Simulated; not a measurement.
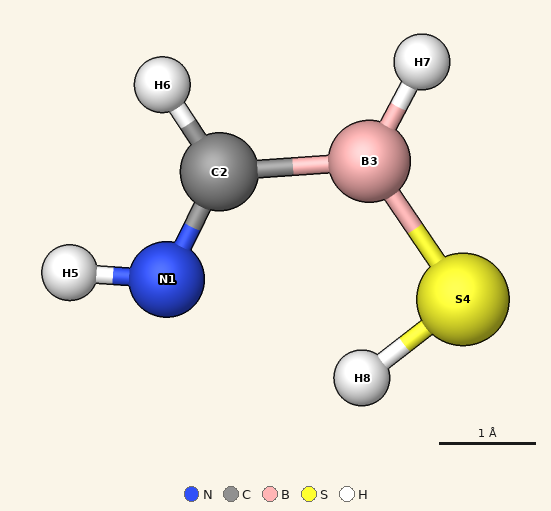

Fig. 1: The structure as given in the input (ball-and-stick view, seen on its broad side; atoms are numbered from 1 in the order of the input). Bond lengths as drawn: B–C 1.58 Å, B–H 1.19 Å, B–S 1.76 Å, C–H 1.10 Å, C–N 1.27 Å, H–N 1.02 Å and H–S 1.35 Å.

# CH4BNS: single-point calculation

The run: single-point calculation of CH4BNS. Method and program: RKS r2SCAN-D4/def2-TZVPP.

The geometry comes from this level: PBE0-D4/def2-TZVP.

Input:
```yaml
crystal:
  periodic: [false, false, false]
  atoms:
    - {symbol: N, position_ang: [-1.139113, 0.711333, -0.307754]}
    - {symbol: C, position_ang: [0.074657, 0.761185, 0.069371]}
    - {symbol: B, position_ang: [0.908636, -0.569966, 0.244868]}
    - {symbol: S, position_ang: [0.148828, -2.123472, -0.082920]}
    - {symbol: H, position_ang: [-1.558349, 1.639083, -0.380331]}
    - {symbol: H, position_ang: [0.562767, 1.723017, 0.278485]}
    - {symbol: H, position_ang: [2.048496, -0.559167, 0.595673]}
    - {symbol: H, position_ang: [-1.045922, -1.582012, -0.417391]}
basis:
  gaussian: {orbitals: def2-TZVPP}
hamiltonian: {xc: r2scan, dispersion: d4}
```

Hardware: 2 threads of Arm Neoverse V1, 23 GiB of memory available, shared host.

Launch command:
```bash
dft run in.yaml --threads 2 --pin off --events-out ev --progress --plain --max-ram 4352MiB
```

Output:
```
Functional definition: r2SCAN
  name "r2SCAN"
  cite "Furness, Kaplan, Ning, Perdew & Sun, J. Phys. Chem. Lett. 11, 8208 (2020) doi:10.1021/acs.jpclett.0c02405"
  cite "Furness, Kaplan, Ning, Perdew & Sun, J. Phys. Chem. Lett. 11, 9248 (2020) doi:10.1021/acs.jpclett.0c03077"
  parent r2scan
  parameter k0 = 0.174
  parameter k1 = 0.065
  parameter a1 = 4.9479
  exchange = r2scan_x(k0 = k0, k1 = k1, a1 = a1)
  correlation = r2scan_c
1024 factors; their error is unknown
mean field evaluation 1: about -14093.6390 eV, gradient 6.0e1 eV
mean field evaluation 2: about -14052.5418 eV, gradient 1.3e2 eV
mean field evaluation 4: about -14101.1416 eV, gradient 2.6e1 eV
mean field evaluation 8: about -14102.6283 eV, gradient 1.2e-1 eV
mean field evaluation 16: about -14102.6126 eV, gradient 1.1e-3 eV
mean field -14102.61259563 eV, -518.2614537951 hartree, gradient 4.9e-5 eV, S^2 0.000000; 0 other end points of the search recorded, 0 dependent functions left out
reference -14102.61260681 eV, -518.2614542061 hartree; 19, 19 occupied and 172, 172 virtual orbitals, 1024 factors
Total energy: -14102.64937169 eV, -518.2628052904 hartree
```

Key numbers:

- outcome: converged
- total energy: −14102.6494 eV
- mean-field energy: −14102.6126 eV
- dispersion energy: −0.0368 eV
- SCF solution under orbital rotations: stable
- wall time: 5.5 s (CPU time 9.7 s)
- peak memory: 0.38 GiB
